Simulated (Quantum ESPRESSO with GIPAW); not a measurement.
# Calculated ¹⁹F NMR of RbAlF₄

RbAlF₄, tetragonal, space group P4/mmm (No. 123). Shieldings were computed by the GIPAW method with PBEsol in Quantum ESPRESSO, after the atoms had been relaxed in the given cell. A straight line, fitted to 14 measured shifts of other solids with a scatter of 7.1 ppm, turns shielding into shift; the zero is CFCl₃. The spectrum is drawn from the tensors for spinning at 50 kHz in 18.8 T, with lines 2.0 ppm wide; couplings between nuclei are left out.

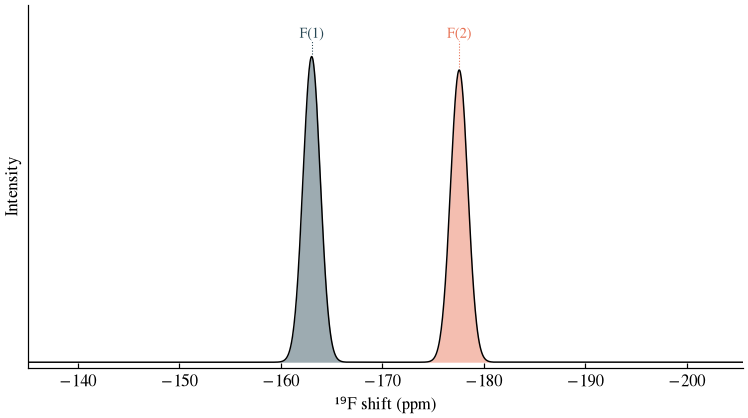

| site | neighbours | atoms in the computed cell | shift (ppm) |
| --- | --- | --- | --- |
| F(1) | one Al and four Rb at 1.78 to 2.93 Å | 2 | −163.1 |
| F(2) | two Al at 1.83 Å | 2 | −177.6 |

The areas stand as 1 : 1, as the numbers of atoms on the sites do. The scale runs to the left, so the line farthest to the right belongs to the most shielded site, F(2). Spinning sidebands, none over 3 % of the strongest line, lie outside the window.

Measured cost of this study's runs, whether or not they are used above (PBEsol, RbAlF4, 6 atoms, k-mesh 5×5×3, cutoff 55 Ry), all on 4 MPI ranks of Arm Neoverse V2, shared host:

| program | run | wall time |
| --- | --- | --- |
| Quantum ESPRESSO's pw.x | SCF | 12 s |
| Quantum ESPRESSO's gipaw.x | NMR shieldings | 76 s |

Each time is that of one step. Some steps read the files of earlier runs, which need not all be listed here.

[This study's Quantum ESPRESSO runs used a patched development version (8.0dev).]
